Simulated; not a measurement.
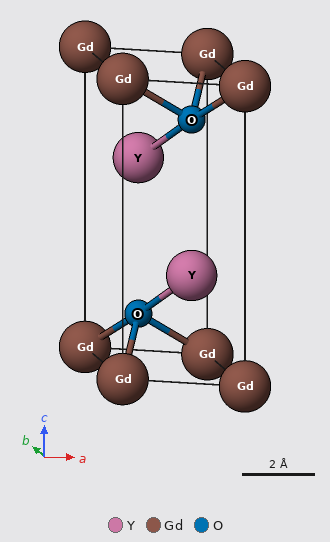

The structure as given in the input (ball-and-stick view of the cell of the calculation, seen slightly off an axis). Near neighbours in the crystal (not all of them lie inside the picture): Y has 3 O at 2.50 Å; Gd has 6 O at 2.42 Å; O has 3 Gd at 2.42 Å and 3 Y at 2.50 Å.

# Band-structure calculation of GdY₂O₂

GdY₂O₂ (P-3m1, 5 atoms in the cell), computed with DFT PBE, scalar-relativistic, plane waves, PAW, spin-polarised.

The structure was made by a generator, so it may or may not be a known phase. Figures and captions count atoms from 1; the log counts them from 0 in places.

### Input
```yaml
crystal:
  lattice:
    - [3.48671104, 0.0, 0.0]
    - [-1.74335552, 3.0195803363, 0.0]
    - [0.0, 0.0, 8.6730767247]
  atoms:
    - { symbol: "Y", position: [0.3333333333, 0.6666666667, 0.6743898426] }
    - { symbol: "Y", position: [0.6666666667, 0.3333333333, 0.3256101574] }
    - { symbol: Gd, position: [0.0, 0.0, 0.0], spin: 7.39 }
    - { symbol: O, position: [0.3333333333, 0.6666666667, 0.1548148352] }
    - { symbol: O, position: [0.6666666667, 0.3333333333, 0.8451851648] }
basis:
  ecutwfc: 420
kpoints:
  mp_grid: { grid: [12, 12, 6] }
  band_path:
    path:
      - [[0.0, 0.0, 0.0], [0.5, 0.0, 0.0], [0.33333333, 0.33333333, 0.0], [0.0, 0.0, 0.0], [0.0, 0.0, 0.5], [0.5, 0.0, 0.5], [0.33333333, 0.33333333, 0.5], [0.0, 0.0, 0.5]]
      - [[0.5, 0.0, 0.5], [0.5, 0.0, 0.0]]
      - [[0.33333333, 0.33333333, 0.5], [0.33333333, 0.33333333, 0.0]]
    npoints: 14
hamiltonian:
  xc: pbe
scf:
  occupations: { method: gaussian, width: 0.1 }
  n_extra_bands: 12
output:
  forces: true
  stress: true
  eigenvalues: true
  populations: true
  dos: { projected: true, de: 0.02, nscf_kmesh: { grid: [15, 15, 8] } }
  bader: true
  write_density: true
  write_potential: true
  elf: true
  volumetric_format: npy
magnetization:
  spin_polarized: true
checkpoint:
  read: start.run
  write: ck
  compress: false
  write_wavefunctions: false
  write_every: 100000
```

Command:
```bash
dft run input.yaml --threads 1 --pin off --max-ram 2560MiB --backend cpu --events-out ev --progress --plain --runs-dir out
```

### Output
```
Warning: checkpoint.read: spin seed differs: saved 0965b1e90b52…, current e4dbca64b4b7…; the loaded state replaces the seed-built initial guess (but the starting_ns of a DFT+U solve that opens without the state's occupation matrices), so the run may converge into the producing seed's basin, or, where the symmetry group that follows from this deck's starting moments and starting_ns does not hold the saved magnetisation, lose that magnetisation at its first build. Where atoms have moved since the state was saved, this difference can also decide whether moments are moved with them. A self-consistent run of this deck without the state starts from its starting moments and, under a DFT+U term, its starting_ns
Gd: projections on atomic orbitals take those of the free atom [Kr 4d10] 4f7 5s2 5p6 5d1 6s2, of charge +0.00 (hamiltonian.pseudopotentials.projection_atoms); the dataset's partial waves leave at most 2.5e-4 of an orbital's norm unspanned inside its sphere
scf.n_extra_bands = 12 over 26 filled bands (N_el = 52.0): the run solves 38 bands
Engine: dft, x86_64-unknown-linux-gnu
Pseudopotentials: kind: paw
Pseudopotential: Y, paw, valence charge 11, recommended cutoff 420 eV (normal), Y.paw
Pseudopotential: Gd, paw, valence charge 18, recommended cutoff 420 eV (normal), Gd.paw
Pseudopotential: O, paw, valence charge 6, recommended cutoff 420 eV (normal), O.paw
Functional definition: PBE
  parameter kappa = 0.804
  parameter beta = 0.06672455060314922
  exchange = pbe_x(kappa = kappa, mu = beta*pi^2/3)
  correlation = pbe_c(beta = beta)
Crystal: 5 atoms, lattice volume = 91.314 Å³
Basis set: ecut = 420 eV, 1799 PW (Γ), exchange–correlation on 48×48×120 points (8 copies of the dense FFT grid, shifted against one another)
Bands: 38, of which v1, the nominal top of the filled ones, is band 26 counted from 1 (25 counted from 0)
Symmetry: 12 space group operations
Space group: P-3m1 (ITA 164), of the structure as read, at distance tolerance 4.5e-5 Å
Magnetic group: BNS 164.85 (UNI 1315), of the structure as read, at distance tolerance 4.5e-5 Å
k-points: 100 of 864
Non-local potential: Y, projectors of the file, l = 0: 3, l = 1: 2, l = 2: 2, l = 3: 1
Non-local potential: Gd, projectors of the file, l = 0: 3, l = 1: 2, l = 2: 2, l = 3: 3
Non-local potential: O, projectors of the file, l = 0: 2, l = 1: 2, l = 2: 1
PAW form: soft (Blöchl's): semilocal exchange-correlation on the pseudo side does not see the compensation charge
PAW one-centre angular grid: Y, 590 points (default); XC on 64 Gauss nodes
PAW one-centre angular grid: Gd, 590 points (default); XC on 64 Gauss nodes
PAW one-centre angular grid: O, 110 points (default); XC on 64 Gauss nodes
Initial density: read from a saved state, or passed on in memory by an earlier SCF of this step, an earlier step, the calling program or the single point that the run made first
Starting moments: Σ|m| = 7.39 μB on 1 of 5 sites; this step starts from the density that it was given
Initial wavefunctions: pseudopotential atomic-orbital guess
Functional: x = pbe(κ = 0.804, μ = 0.2195149727645171), c = pbe(β = 0.06672455060314922)
iter 1 solved again at ethr=8.50e-8 eV; its pass at ethr=3.10e-3 eV (dr2=4.42e-5 eV) is discarded
SCF iter   1: F=—  HF=-18170.508718 eV  |F-HF|=—  |Δ(HF+E_count)|=         —  Δρ=6.06e-7 (↑6.06e-7 ↓3.78e-7)  dr2=7.35e-10  dr2_m=4.01e-11  M=6.390 μB ∫|m|=7.384 μB  β_m=0.30  ethr=8.50e-8  ⟨swp⟩=3.1  Hψ=51353  notcnv=0
eigensolver tolerance schedule: the retry pair's looser diagonalisation over-reported the residual by 60191.92 of it (diagonalisation noise at an unbounded share of the residual, at the tolerance the schedule requests for it); recorded, not acted on — ethr = c·dr2/N_el stays at c = 1.0e-1
preconditioner: auto → Kerker (q_TF=auto, 2.484 Å⁻¹)  [metal: Δε(μ)=0.001 eV  Ē_g=14.758 eV  σ=0.100 eV  W_gap=0.00  n_scr=24 (ndim 8)  ℏωp=26.4 eV  f_vac=0.000  D(μ)=2.99/eV (n_scr^D=24)]
spin=Collinear: Kerker preconditioning applied to the charge; magnetization (m = ρ↑ − ρ↓) channel mixes plain (no charge-response kernel on spin).
SCF iter   2: F=-18170.508718 eV  HF=-18170.508718 eV  |F-HF|=2.55e-10  |Δ(HF+E_count)|=   1.05e-8  Δρ=3.88e-7 (↑3.88e-7 ↓3.06e-7)  dr2=3.30e-10  dr2_m=1.37e-11  M=6.390 μB ∫|m|=7.384 μB  ethr=1.41e-12  ⟨swp⟩=11.7  Hψ=49873  notcnv=0
SCF 1 converged in 2 iterations: F = -18170.508718 eV  dr2 = 3.30e-10
  greatest PAW one-centre occupation: 0.999 electrons in one spin orbital (limit 2), on the Gd atom at site 2 (counted from 0), in its partial waves of l = 0
NSCF: frozen V_eff on 129 k-points
NSCF: frozen V_eff on 192 k-points
SCF converged after 2 iterations
Magnetization: 6.3902 μB (29.1951 up, 22.8049 down)
Absolute magnetization: 7.3837 μB (∫|ρ↑−ρ↓|, with the PAW one-centre terms)
Spin contamination: 0.5111 ħ² per cell (⟨S²⟩ above its minimum at these occupations)
Per-site moments (μB) at R_I (Å): [(-0.07220103508294645, 1.0309774115279668), (-0.07220103508294681, 1.0309774115279666), (6.71538004768503, 0.9981548953367986), (-0.013735212965960116, 0.9981548953367988), (-0.013735212965959859, 0.9981548953367986)]
Free energy (F): -18170.508718 eV
Harris-Foulkes:  -18170.508718 eV  (|F-HF|=2.55e-10)
Internal energy: -18170.493792 eV  (E = F + TS)
E sigma→0 (E₀):  -18170.501255 eV
Entropy (-TS):   -0.014926 eV (-2.985 meV/atom)
Fermi energy:    13.406288 eV
--- Per-component energies (eV) ---
  E_band       = -143.191335
  E_kinetic    = 1367.738404
  E_local      = -4794.913417  (includes V_loc(G=0)·N_el)
  E_nonlocal   = 488.923108
  E_hartree    = 1961.367790
  E_xc         = -730.682858
  E_vxc        = -843.844931  (∫ρ·V_xc dr)
  E_paw        = -12417.873376  (= ΣΔE_a)
  E_vpaw       = -283.834487  (= ΣTr[D̂ρ^β])
  E_aug_tail   = 0.004822  (compensation charges beyond the density's cutoff)
  E_ewald      = -4045.058266
  E_smearing   = -0.014926  (= −TS)
  E_closure    = 0.000000  (closes the sum)
  Σ components = -18170.508718   (vs F -18170.508718, Δ=0.00e0)
--- Forces (eV/Å), atoms counted from 1 ---
  atom   1  Y     -0.00000000     0.00000000    -0.00052243
  atom   2  Y      0.00000000    -0.00000000     0.00052243
  atom   3  Gd     0.00000000     0.00000000     0.00000000
  atom   4  O      0.00000000    -0.00000000     0.00031102
  atom   5  O      0.00000000     0.00000000    -0.00031102
  max |Σ_I F_I| component: 4.63e-17 eV/Å
--- Stress (GPa, compression-positive) ---
        0.023632       0.000000       0.000000
       -0.000000       0.023632       0.000000
        0.000000       0.000000      -0.003833
  P = ⅓ Tr σ = 0.0145 GPa (0.145 kbar)
--- Band table (eV; the first three rows and the last of 200) ---
  k-point 0 ↑: bands = ["-31.7163", "-29.2908", "-29.2653", "-10.2728", "-9.7013", "-9.0098", "-9.0098", "-8.9974", "-8.9974", "-8.9836", "-8.9090", "-8.9090", "-6.1661", "-5.2121", "6.5396", "7.5184", "7.5184", "7.5825", "7.9596", "7.9596", "9.0417", "9.1343", "9.1343", "9.1985", "9.5969", "9.7475", "9.7475", "10.5986", "13.1819", "14.5680", "14.6641", "14.6641", "14.9493", "15.3083", "15.8338", "15.8338", "16.1214", "16.6088"]
  k-point 1 ↑: bands = ["-31.7162", "-29.2910", "-29.2650", "-10.2913", "-9.6535", "-9.0176", "-9.0139", "-9.0139", "-8.9924", "-8.9924", "-8.9099", "-8.9099", "-6.1566", "-5.2169", "6.5529", "7.5174", "7.5174", "7.5515", "7.9606", "7.9606", "9.0417", "9.1343", "9.1343", "9.1985", "9.5672", "9.7487", "9.7487", "10.7367", "13.0717", "14.5314", "14.6926", "14.6926", "14.7651", "15.2507", "15.7812", "15.7812", "16.4906", "16.4906"]
  k-point 2 ↑: bands = ["-31.7162", "-29.2915", "-29.2645", "-10.3233", "-9.5468", "-9.1016", "-9.0188", "-9.0188", "-8.9856", "-8.9856", "-8.9117", "-8.9117", "-6.1374", "-5.2267", "6.5817", "7.4884", "7.5153", "7.5153", "7.9627", "7.9627", "9.0417", "9.1341", "9.1341", "9.1985", "9.5221", "9.7511", "9.7511", "11.0429", "12.7819", "14.4008", "14.6082", "14.7556", "14.7556", "15.2304", "15.6980", "15.6980", "16.2738", "16.2738"]
  k-point 99 ↓: bands = ["-29.2696", "-29.2696", "-28.6240", "-9.7416", "-9.7416", "-9.5457", "-9.4596", "-9.3450", "-9.3450", "-8.0653", "-8.0653", "-7.0990", "-5.1863", "-5.1863", "7.2342", "7.5427", "7.5427", "8.0791", "8.0791", "8.2414", "12.9681", "13.3760", "13.3760", "13.6905", "13.9601", "13.9601", "14.0040", "14.2639", "14.3055", "14.3055", "14.3841", "15.4480", "15.5696", "15.5696", "16.9194", "17.6291", "17.6291", "18.6050"]
--- Löwdin populations: 5 sites ---
  site symbol       q [e]    m [muB]
     0      Y     10.6088    -0.2323
     1      Y     10.6088    -0.2323
     2     Gd     17.4065     6.8875
     3      O      6.5956    -0.0085
     4      O      6.5956    -0.0085
  spilling = 0.003553 (of n_electrons = 52.000000)
--- Bader charges: 5 sites ---
  site symbol  charge [e]  shift [e] shared [e]    m [muB]
     0      Y      0.7255     0.0000     0.7185    -0.2147
     1      Y      0.7254     0.0000     0.7185    -0.2147
     2     Gd      1.5712     0.0010     1.5712     6.8545
     3      O     -1.5038     0.0005    -1.5041    -0.0167
     4      O     -1.5038     0.0005    -1.5041    -0.0167
  maxima off the nuclei: 2, with 0.0146 electrons
  on the straight line to a nucleus their density falls by 9.2e-6 of itself; PAW files or a low cutoff
  can make one that falls by little (a run on other files and one at a higher cutoff tell): if they did, read the shared
  charge, to which what the maxima have on the atom's side is counted
  estimated error of the sums over rays = 4.2e-4 e
```

### File bader_charges.tsv
```
# site	symbol	x_ang	y_ang	z_ang	partial_charge_e	electrons	volume_ang3	relative_density_drop	shared_charge_e	partial_wave_shift_e	spin_moment_mub
# quadrature_error_electrons = 4.2e-4
0	Y	0.0000	2.0131	5.8490	0.72545	38.27455	24.12	-	0.71854	0.00003	-0.21472
1	Y	1.7434	1.0065	2.8240	0.72545	38.27455	24.12	-	0.71853	0.00003	-0.21472
2	Gd	0.0000	0.0000	0.0000	1.57121	62.42879	16.24	-	1.57121	0.00097	6.85448
3	O	0.0000	2.0131	1.3427	-1.50377	9.50377	13.35	-	-1.50414	0.00051	-0.01666
4	O	1.7434	1.0065	7.3304	-1.50376	9.50376	13.35	-	-1.50414	0.00051	-0.01666
-	-	-1.7434	1.0065	4.8055	-0.00729	0.00729	0.07	9.18e-6	-	-	-0.00078
-	-	0.0000	2.0131	3.8676	-0.00728	0.00728	0.07	9.18e-6	-	-	-0.00078
```

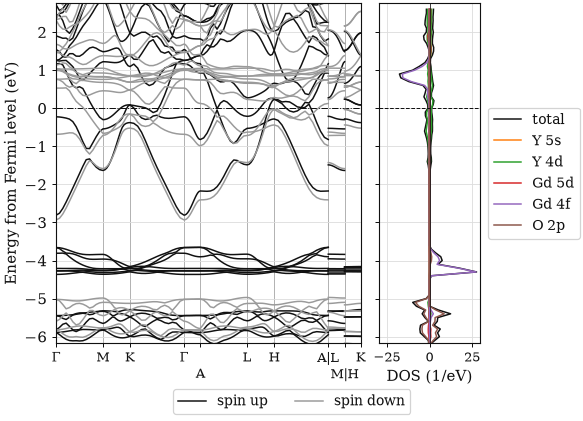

Band structure along Γ–M–K–Γ–A–L–H–A|L–M|H–K and density of states (projected on Löwdin-orthogonalised atomic shells), with energies from the Fermi level. Bands cross the Fermi level: a metal at this level of theory.

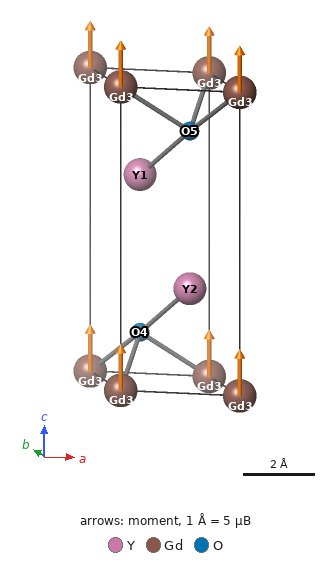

Magnetic moments of the sites as orange arrows (ball-and-stick view of the cell of the calculation, seen slightly off an axis; atoms are numbered from 1 in the order of the input); small moments hardly show. The run is collinear, so the axis drawn is arbitrary. Site moments: Gd3 (6.72 μB); Y1, Y2 (−0.07 μB). They are counted near the atoms and needn't add up to the moment of the cell.

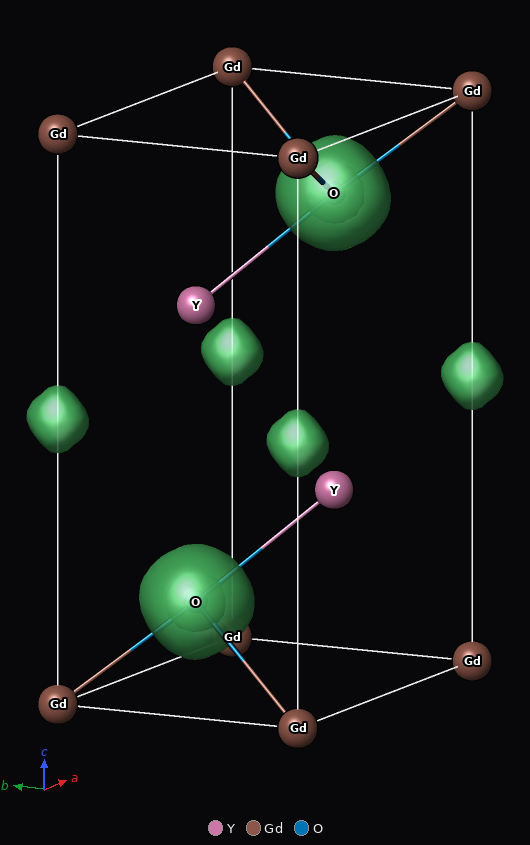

Isosurface of the electron localisation function at 0.75 (green), seen at an oblique angle. Only the valence region is drawn (cores and ρ < 0.01 e/Å³ removed). Sticks mark near contacts. The outline is the cell set on symmetry axes. Profiles from the grid: Gd–O (2.42 Å): the ELF is about 0.10 at the midpoint; no shared pair; the contact is polar. Y–O (2.50 Å): the ELF is about 0.10 at the midpoint; a polar contact without a shared pair, in a metal. Core electrons are frozen (PAW), so the fields are smoothed inside the atomic spheres.

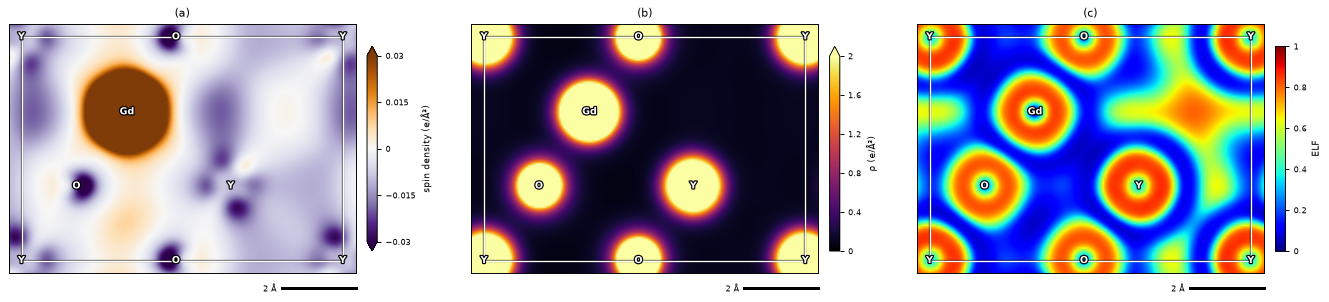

(a) spin density (up minus down); (b) valence electron density; (c) electron localisation function on the (110) plane of the conventional cell. Atoms in the plane: Y, Gd and O. Gd–O (2.42 Å): ρ at the midpoint is about 0.37 e/Å³; the ELF is about 0.10 at the midpoint (no shared pair; the contact is polar). Y–O (2.50 Å): ρ is about 0.26 e/Å³ halfway; the ELF is about 0.10 at the midpoint (no shared pair; the contact is polar). Away from the nuclei the density in this plane falls to 0.07 e/Å³ at its lowest.  The strong features right at Y and Gd lie inside the PAW spheres (semicore, d or f shells) and say nothing about bonding. The cell of the calculation (5 atoms) carries 6.4 μB net.

### Results in brief

| quantity | value |
| --- | --- |
| outcome | converged |
| space group (tolerance 0.01 Å) | P-3m1 (164) |
| electrons treated | 52 |
| free energy | −18170.5087 eV |
| Fermi energy | 13.406 eV |
| gap on the k-point mesh | none (metallic) |
| net moment of the cell | 6.39 μB |
| integrated absolute moment | 7.38 μB |
| pressure | 0.01 GPa |
| largest force (length of the vector) | 0.001 eV/Å |
| hardware | 1 thread of Intel Xeon @ 2.70GHz, 189 GiB of memory available, shared host |
| wall time | 2.1 min |
| peak memory | 0.83 GiB |

The program warns: the state was not tested for a lower one.
